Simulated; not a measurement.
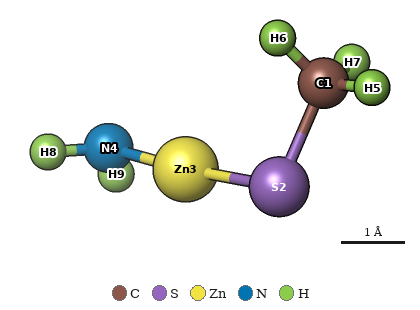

The starting structure (ball-and-stick view, seen at a tilt; atoms are numbered from 1 in the order of the input). Sticks mark near contacts. Bond lengths as drawn: C–H 1.09 Å, C–S 1.82 Å, H–N 1.01 Å, N–Zn 1.82 Å and S–Zn 2.15 Å.

# CH5NSZn: molecular dynamics (part 1 of 2)

System: CH5NSZn, SMILES C[S][Zn][NH2].
Method: RKS PBE-d3bjatm/def2-SVP.

The geometry comes from this level: PBE0-D4/def2-TZVP. Figures and captions count atoms from 1; the log counts them from 0 in places.

## The program's output
```
Functional definition: PBE
  name "PBE"
  cite "Perdew, Burke & Ernzerhof, Phys. Rev. Lett. 77, 3865 (1996) doi:10.1103/PhysRevLett.77.3865"
  parent pbe
  parameter kappa = 0.804
  parameter beta = 0.06672455060314922
  exchange = pbe_x(kappa = kappa, mu = beta*pi^2/3)
  correlation = pbe_c(beta = beta)
1183 factors; their error is unknown
mean field evaluation 1: about -61819.6641 eV, gradient 9.3e1 eV
mean field evaluation 2: about -61740.7949 eV, gradient 1.8e2 eV
mean field evaluation 4: about -61835.7009 eV, gradient 2.1e1 eV
mean field evaluation 8: about -61836.6705 eV, gradient 1.5e-1 eV
mean field evaluation 16: about -61836.6111 eV, gradient 9.9e-4 eV
mean field -61836.61107480 eV, -2272.4535426384 hartree, gradient 2.9e-5 eV, S^2 0.000000; 0 other end points of the search recorded, 0 dependent functions left out
the calculation of the forces begins
reference -61836.61112061 eV, -2272.4535443222 hartree; 32, 32 occupied and 70, 70 virtual orbitals, 1183 factors
md step     0: t =     0.00 fs  T =   888.9 K  F+E_penalty+E_count = -61836.78447281 eV  E_kin = 1.034080 eV  (28 SCF iters)
these checks for a lower state are left out or cut short: starts, cluster_reference, orbital_swaps, neighbouring_geometries, increment
1183 factors; their error is unknown
mean field -61836.61330337 eV, -2272.4536245369 hartree, gradient 2.0e-5 eV, S^2 0.000000; 0 other end points of the search recorded, 0 dependent functions left out
the calculation of the forces begins
reference -61836.61334913 eV, -2272.4536262186 hartree; 32, 32 occupied and 70, 70 virtual orbitals, 1183 factors
md step     1: t =     0.50 fs  T =   903.6 K  F+E_penalty+E_count = -61836.78635251 eV  E_kin = 1.051202 eV  (29 SCF iters)
[... from here on the SCF iterations and repeated set-up lines of each step are left out, up to the last step ...]
md step     2: t =     1.00 fs  T =   882.1 K  F+E_penalty+E_count = -61836.74231961 eV  E_kin = 1.026240 eV  (29 SCF iters)
md step     3: t =     1.50 fs  T =   798.9 K  F+E_penalty+E_count = -61836.67123007 eV  E_kin = 0.929391 eV  (30 SCF iters)
md step     4: t =     2.00 fs  T =   725.1 K  F+E_penalty+E_count = -61836.59708031 eV  E_kin = 0.843528 eV  (30 SCF iters)
md step     5: t =     2.50 fs  T =   695.9 K  F+E_penalty+E_count = -61836.54072664 eV  E_kin = 0.809580 eV  (30 SCF iters)
md step     6: t =     3.00 fs  T =   630.8 K  F+E_penalty+E_count = -61836.51128120 eV  E_kin = 0.733791 eV  (30 SCF iters)
md step     7: t =     3.50 fs  T =   594.4 K  F+E_penalty+E_count = -61836.49887534 eV  E_kin = 0.691487 eV  (30 SCF iters)
md step     8: t =     4.00 fs  T =   620.4 K  F+E_penalty+E_count = -61836.49548691 eV  E_kin = 0.721788 eV  (30 SCF iters)
md step     9: t =     4.50 fs  T =   592.0 K  F+E_penalty+E_count = -61836.50393998 eV  E_kin = 0.688690 eV  (30 SCF iters)
md step    10: t =     5.00 fs  T =   637.6 K  F+E_penalty+E_count = -61836.51462837 eV  E_kin = 0.741687 eV  (30 SCF iters)
md step    11: t =     5.50 fs  T =   685.9 K  F+E_penalty+E_count = -61836.51677537 eV  E_kin = 0.797935 eV  (30 SCF iters)
md step    12: t =     6.00 fs  T =   657.1 K  F+E_penalty+E_count = -61836.50716350 eV  E_kin = 0.764423 eV  (30 SCF iters)
md step    13: t =     6.50 fs  T =   629.4 K  F+E_penalty+E_count = -61836.48691046 eV  E_kin = 0.732240 eV  (30 SCF iters)
md step    14: t =     7.00 fs  T =   618.7 K  F+E_penalty+E_count = -61836.45815074 eV  E_kin = 0.719759 eV  (30 SCF iters)
md step    15: t =     7.50 fs  T =   597.7 K  F+E_penalty+E_count = -61836.42115132 eV  E_kin = 0.695315 eV  (30 SCF iters)
md step    16: t =     8.00 fs  T =   549.2 K  F+E_penalty+E_count = -61836.38251023 eV  E_kin = 0.638871 eV  (30 SCF iters)
md step    17: t =     8.50 fs  T =   502.7 K  F+E_penalty+E_count = -61836.35593058 eV  E_kin = 0.584772 eV  (30 SCF iters)
md step    18: t =     9.00 fs  T =   545.0 K  F+E_penalty+E_count = -61836.34838835 eV  E_kin = 0.634000 eV  (29 SCF iters)
md step    19: t =     9.50 fs  T =   595.9 K  F+E_penalty+E_count = -61836.35777984 eV  E_kin = 0.693255 eV  (30 SCF iters)
md step    20: t =    10.00 fs  T =   647.9 K  F+E_penalty+E_count = -61836.38771162 eV  E_kin = 0.753687 eV  (30 SCF iters)
md step    21: t =    10.50 fs  T =   695.6 K  F+E_penalty+E_count = -61836.42338669 eV  E_kin = 0.809226 eV  (30 SCF iters)
md step    22: t =    11.00 fs  T =   730.2 K  F+E_penalty+E_count = -61836.44156735 eV  E_kin = 0.849527 eV  (30 SCF iters)
md step    23: t =    11.50 fs  T =   707.5 K  F+E_penalty+E_count = -61836.42945646 eV  E_kin = 0.823091 eV  (30 SCF iters)
md step    24: t =    12.00 fs  T =   692.5 K  F+E_penalty+E_count = -61836.38639765 eV  E_kin = 0.805641 eV  (30 SCF iters)
md step    25: t =    12.50 fs  T =   655.3 K  F+E_penalty+E_count = -61836.31760209 eV  E_kin = 0.762294 eV  (30 SCF iters)
md step    26: t =    13.00 fs  T =   600.4 K  F+E_penalty+E_count = -61836.23557385 eV  E_kin = 0.698429 eV  (30 SCF iters)
md step    27: t =    13.50 fs  T =   518.9 K  F+E_penalty+E_count = -61836.15894404 eV  E_kin = 0.603697 eV  (31 SCF iters)
md step    28: t =    14.00 fs  T =   467.2 K  F+E_penalty+E_count = -61836.10347748 eV  E_kin = 0.543456 eV  (31 SCF iters)
md step    29: t =    14.50 fs  T =   438.4 K  F+E_penalty+E_count = -61836.07132539 eV  E_kin = 0.510054 eV  (31 SCF iters)
these checks for a lower state are left out or cut short: starts, cluster_reference, orbital_swaps, neighbouring_geometries, increment
1183 factors; their error is unknown
mean field -61835.89678841 eV, -2272.4272930977 hartree, gradient 1.1e-5 eV, S^2 0.000000; 0 other end points of the search recorded, 0 dependent functions left out
the calculation of the forces begins
reference -61835.89683352 eV, -2272.4272947556 hartree; 32, 32 occupied and 70, 70 virtual orbitals, 1183 factors
1183 factors; their error is unknown
mean field evaluation 256: about -61834.6919 eV, gradient 2.3e1 eV
mean field -61835.89678841 eV, -2272.4272930977 hartree, gradient 1.1e-5 eV, S^2 0.000000; 1 other end points of the search recorded, 0 dependent functions left out
the calculation of the forces begins
reference -61835.89683352 eV, -2272.4272947556 hartree; 32, 32 occupied and 70, 70 virtual orbitals, 1183 factors
md step    30: t =    15.00 fs  T =   486.3 K  F+E_penalty+E_count = -61836.06578966 eV  E_kin = 0.565692 eV  (30 SCF iters)
```

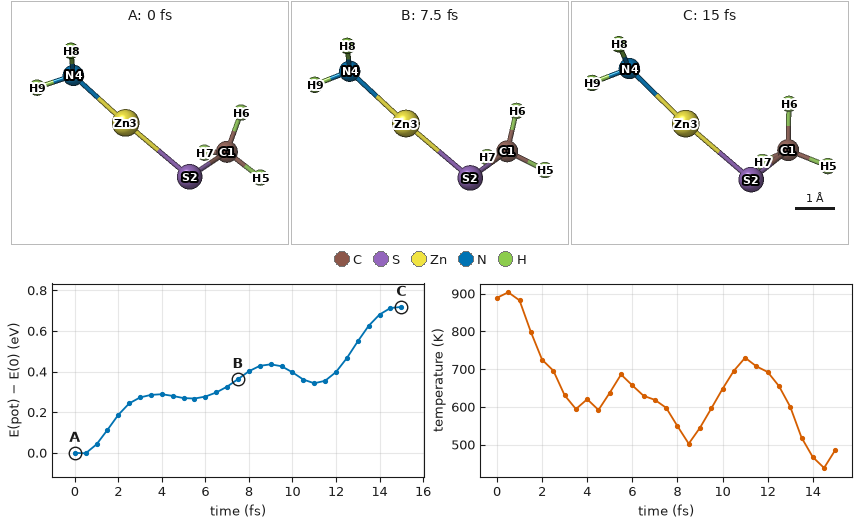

Frames of the molecular dynamics (ball-and-stick, seen at a tilt) above the curves, on which the letters mark them. The trajectory kept here has 31 frames over 15 fs. The temperature starts at 889 K, ranges from 438 to 904 K and averages 589 K over the second half. The potential energy ends 0.719 eV above its first value. After an unweighted best fit of the last frame on the first, the root-mean-square displacement is 0.21 Å.

```
Total energy: -61836.06583478 eV, -2272.4335054373 hartree
Atom 0 at     0.532144     1.735275    -1.047110 Å, force    -2.038144    -1.657406     1.430492 eV/Å
Atom 1 at     1.465755     0.052285    -1.033601 Å, force    -0.450424     0.630281     0.205485 eV/Å
Atom 2 at     0.191903    -1.038350     0.415304 Å, force    -1.008465    -1.047204     1.515740 eV/Å
Atom 3 at    -1.048346    -1.880002     1.777244 Å, force     0.310013    -0.227411    -0.937231 eV/Å
Atom 4 at     1.182622     2.501610    -1.491770 Å, force     0.058345     0.082026    -0.145242 eV/Å
Atom 5 at     0.286284     1.993760     0.101736 Å, force     0.302260    -0.183289    -2.458084 eV/Å
Atom 6 at    -0.456238     1.514972    -1.683826 Å, force     1.815523     0.932429     1.278317 eV/Å
Atom 7 at    -0.772755    -2.301476     2.697967 Å, force     0.532708     0.678935    -0.699459 eV/Å
Atom 8 at    -1.616686    -2.683326     1.399178 Å, force     0.478184     0.791639    -0.190018 eV/Å
Dipole moment:    -0.131542    -0.040188     0.068125 e Å
```

## Trajectory as extended XYZ (Å, eV, eV/Å), 31 frames, from step=0 to step=30
```
9
Properties=species:S:1:pos:R:3:forces:R:3 step=0 time_fs=0.0 energy=-61836.78447 temperature=888.9
C     0.5252    1.6218   -1.1626    0.0906  -0.2939   0.0952
S     1.4291    0.0555   -0.9226    0.4197  -0.2437  -0.1367
Zn    0.1479   -1.0212    0.4325   -0.0847  -0.0876   0.0979
N    -1.0019   -1.8408    1.5734    0.0029   0.6959  -0.3595
H     1.1258    2.2222   -1.8462    0.3021   0.3400  -0.3635
H     0.4131    2.1708   -0.2289   -0.0857   0.3514   0.4971
H    -0.4522    1.4589   -1.6143   -0.5581  -0.0359  -0.2581
H    -0.6951   -2.0059    2.5211    0.2227  -0.1440   0.6394
H    -1.4918   -2.6613    1.2476   -0.3095  -0.5821  -0.2117
9
Properties=species:S:1:pos:R:3:forces:R:3 step=1 time_fs=0.5 energy=-61836.78635 temperature=903.6
C     0.5291    1.6216   -1.1587   -0.8555  -0.0998   0.1742
S     1.4291    0.0545   -0.9263    0.4372  -0.1832  -0.1589
Zn    0.1488   -1.0205    0.4314   -0.2420  -0.1951   0.2541
N    -1.0056   -1.8440    1.5844   -0.3044   0.4773  -1.2748
H     1.1115    2.2432   -1.8390    0.3810   0.2881  -0.3653
H     0.3999    2.1804   -0.2137   -0.0110   0.0404   0.0594
H    -0.4721    1.4619   -1.6257    0.2196   0.0678   0.1224
H    -0.6969   -2.0002    2.5209    0.3621  -0.2947   1.1356
H    -1.5047   -2.6697    1.2439    0.0129  -0.1008   0.0532
9
Properties=species:S:1:pos:R:3:forces:R:3 step=2 time_fs=1.0 energy=-61836.74232 temperature=882.1
C     0.5328    1.6213   -1.1550   -1.6008   0.1743   0.2892
S     1.4290    0.0537   -0.9299    0.4515  -0.1198  -0.1833
Zn    0.1497   -1.0197    0.4304   -0.3907  -0.2980   0.4011
N    -1.0094   -1.8472    1.5955   -0.6000   0.2401  -2.0894
H     1.0971    2.2652   -1.8324    0.4290   0.1988  -0.3325
H     0.3869    2.1914   -0.1982    0.0770  -0.2683  -0.3645
H    -0.4908    1.4669   -1.6352    0.8185   0.1247   0.4202
H    -0.6962   -1.9947    2.5230    0.4745  -0.4257   1.5302
H    -1.5179   -2.6798    1.2410    0.3410   0.3740   0.3291
9
Properties=species:S:1:pos:R:3:forces:R:3 step=3 time_fs=1.5 energy=-61836.67123 temperature=798.9
C     0.5363    1.6210   -1.1516   -2.1383   0.5040   0.3871
S     1.4289    0.0532   -0.9332    0.4640  -0.0606  -0.2095
Zn    0.1504   -1.0189    0.4294   -0.5308  -0.3964   0.5406
N    -1.0132   -1.8506    1.6065   -0.7965   0.0844  -2.6961
H     1.0841    2.2886   -1.8263    0.4362   0.0616  -0.2546
H     0.3742    2.2014   -0.1832    0.1699  -0.5390  -0.7270
H    -0.5064    1.4740   -1.6422    1.2475   0.1402   0.6307
H    -0.6941   -1.9909    2.5275    0.5513  -0.5209   1.7814
H    -1.5302   -2.6887    1.2411    0.5967   0.7267   0.5475
9
Properties=species:S:1:pos:R:3:forces:R:3 step=4 time_fs=2.0 energy=-61836.59708 temperature=725.1
C     0.5396    1.6212   -1.1485   -2.5015   0.8236   0.4136
S     1.4285    0.0529   -0.9365    0.4831  -0.0105  -0.2361
Zn    0.1514   -1.0181    0.4284   -0.6603  -0.4866   0.6740
N    -1.0173   -1.8539    1.6171   -0.8718   0.0106  -3.0619
H     1.0723    2.3131   -1.8204    0.4192  -0.1095  -0.1442
H     0.3615    2.2079   -0.1707    0.2561  -0.7318  -0.9753
H    -0.5171    1.4813   -1.6472    1.5271   0.1309   0.7660
H    -0.6919   -1.9891    2.5349    0.5751  -0.5802   1.8537
H    -1.5399   -2.6954    1.2420    0.7730   0.9534   0.7102
9
Properties=species:S:1:pos:R:3:forces:R:3 step=5 time_fs=2.5 energy=-61836.54073 temperature=695.9
C     0.5424    1.6223   -1.1456   -2.6954   1.1235   0.3811
S     1.4279    0.0528   -0.9399    0.4987   0.0403  -0.2632
Zn    0.1525   -1.0174    0.4274   -0.7796  -0.5706   0.8020
N    -1.0218   -1.8572    1.6274   -0.7936  -0.0124  -3.0844
H     1.0616    2.3372   -1.8164    0.3833  -0.3067  -0.0028
H     0.3498    2.2115   -0.1608    0.3314  -0.8571  -1.1337
H    -0.5224    1.4895   -1.6501    1.6713   0.1001   0.8393
H    -0.6877   -1.9892    2.5470    0.5027  -0.5934   1.6338
H    -1.5461   -2.7007    1.2437    0.8812   1.0763   0.8278
9
Properties=species:S:1:pos:R:3:forces:R:3 step=6 time_fs=3.0 energy=-61836.51128 temperature=630.8
C     0.5440    1.6240   -1.1426   -2.7342   1.3765   0.2855
S     1.4275    0.0530   -0.9431    0.5069   0.0892  -0.2858
Zn    0.1537   -1.0167    0.4264   -0.8848  -0.6486   0.9221
N    -1.0261   -1.8606    1.6374   -0.5578   0.0225  -2.7673
H     1.0525    2.3596   -1.8132    0.3381  -0.5099   0.1514
H     0.3401    2.2120   -0.1540    0.3827  -0.9165  -1.2006
H    -0.5220    1.4976   -1.6521    1.6992   0.0588   0.8682
H    -0.6820   -1.9919    2.5639    0.3333  -0.5600   1.1382
H    -1.5492   -2.7038    1.2472    0.9165   1.0879   0.8883
9
Properties=species:S:1:pos:R:3:forces:R:3 step=7 time_fs=3.5 energy=-61836.49887 temperature=594.4
C     0.5447    1.6262   -1.1391   -2.6852   1.5448   0.1697
S     1.4271    0.0532   -0.9462    0.5129   0.1330  -0.3012
Zn    0.1550   -1.0161    0.4255   -0.9749  -0.7188   1.0301
N    -1.0303   -1.8641    1.6466   -0.2267   0.1132  -2.2587
H     1.0442    2.3795   -1.8090    0.3139  -0.6765   0.2744
H     0.3328    2.2102   -0.1492    0.4053  -0.9291  -1.1998
H    -0.5170    1.5034   -1.6542    1.6469   0.0243   0.8751
H    -0.6758   -1.9969    2.5835    0.1155  -0.4984   0.5165
H    -1.5510   -2.7044    1.2527    0.8922   1.0076   0.8938
9
Properties=species:S:1:pos:R:3:forces:R:3 step=8 time_fs=4.0 energy=-61836.49549 temperature=620.4
C     0.5449    1.6290   -1.1354   -2.5824   1.6380   0.1155
S     1.4269    0.0534   -0.9495    0.5129   0.1741  -0.3106
Zn    0.1562   -1.0158    0.4246   -1.0527  -0.7809   1.1266
N    -1.0347   -1.8674    1.6553    0.1674   0.3078  -1.6967
H     1.0357    2.3967   -1.8029    0.3266  -0.7847   0.3458
H     0.3279    2.2075   -0.1440    0.4106  -0.9267  -1.1850
H    -0.5083    1.5082   -1.6550    1.5232  -0.0085   0.8562
H    -0.6706   -2.0047    2.6029   -0.0894  -0.4223  -0.0718
H    -1.5511   -2.7017    1.2611    0.7837   0.8032   0.8199
9
Properties=species:S:1:pos:R:3:forces:R:3 step=9 time_fs=4.5 energy=-61836.50394 temperature=592.0
C     0.5445    1.6325   -1.1318   -2.3875   1.6472   0.1153
S     1.4270    0.0537   -0.9529    0.5016   0.2145  -0.3167
Zn    0.1573   -1.0155    0.4239   -1.1166  -0.8328   1.2108
N    -1.0394   -1.8706    1.6635    0.6289   0.6508  -1.1185
H     1.0269    2.4115   -1.7952    0.3709  -0.8365   0.3714
H     0.3253    2.2022   -0.1398    0.3982  -0.8873  -1.1257
H    -0.4958    1.5133   -1.6530    1.2998  -0.0529   0.7865
H    -0.6678   -2.0143    2.6212   -0.2575  -0.3354  -0.5709
H    -1.5483   -2.6951    1.2724    0.5622   0.4325   0.6477
9
Properties=species:S:1:pos:R:3:forces:R:3 step=10 time_fs=5.0 energy=-61836.51463 temperature=637.6
C     0.5433    1.6363   -1.1284   -2.0945   1.5513   0.1349
S     1.4272    0.0537   -0.9563    0.4824   0.2560  -0.3233
Zn    0.1586   -1.0152    0.4233   -1.1735  -0.8793   1.2883
N    -1.0437   -1.8737    1.6713    1.1356   1.1296  -0.5592
H     1.0184    2.4232   -1.7858    0.4489  -0.8238   0.3506
H     0.3241    2.1929   -0.1380    0.3624  -0.7930  -0.9878
H    -0.4798    1.5191   -1.6501    0.9746  -0.1132   0.6665
H    -0.6677   -2.0247    2.6379   -0.3824  -0.2467  -0.9651
H    -1.5442   -2.6855    1.2856    0.2463  -0.0809   0.3950
9
Properties=species:S:1:pos:R:3:forces:R:3 step=11 time_fs=5.5 energy=-61836.51677 temperature=685.9
C     0.5421    1.6411   -1.1247   -1.6947   1.3730   0.1419
S     1.4274    0.0535   -0.9598    0.4566   0.3037  -0.3289
Zn    0.1602   -1.0151    0.4229   -1.2252  -0.9221   1.3595
N    -1.0477   -1.8765    1.6788    1.6097   1.6554  -0.0994
H     1.0103    2.4337   -1.7746    0.5503  -0.7704   0.3014
H     0.3240    2.1813   -0.1386    0.3032  -0.6490  -0.7577
H    -0.4606    1.5260   -1.6468    0.5485  -0.1886   0.4957
H    -0.6715   -2.0364    2.6517   -0.4388  -0.1590  -1.2082
H    -1.5406   -2.6761    1.3009   -0.1097  -0.6431   0.0957
9
Properties=species:S:1:pos:R:3:forces:R:3 step=12 time_fs=6.0 energy=-61836.50716 temperature=657.1
C     0.5406    1.6466   -1.1205   -1.1831   1.1186   0.0750
S     1.4277    0.0533   -0.9635    0.4219   0.3573  -0.3296
Zn    0.1618   -1.0153    0.4224   -1.2664  -0.9586   1.4199
N    -1.0513   -1.8784    1.6860    1.9751   2.0951   0.2226
H     1.0038    2.4436   -1.7619    0.6552  -0.6987   0.2375
H     0.3252    2.1682   -0.1428    0.2134  -0.4458  -0.3922
H    -0.4398    1.5336   -1.6430    0.0442  -0.2727   0.2747
H    -0.6778   -2.0489    2.6621   -0.4400  -0.0752  -1.3291
H    -1.5387   -2.6691    1.3162   -0.4204  -1.1201  -0.1789
```

Cost: a run of the calculation behind this (9 atoms in its input) needed 30 s of wall time on 4 threads of Arm Neoverse V1. The command was `dft run in.yaml --threads 4 --pin off --events-out ev --progress --plain --max-ram 10444MiB`. The host was shared, and the program was a development build.
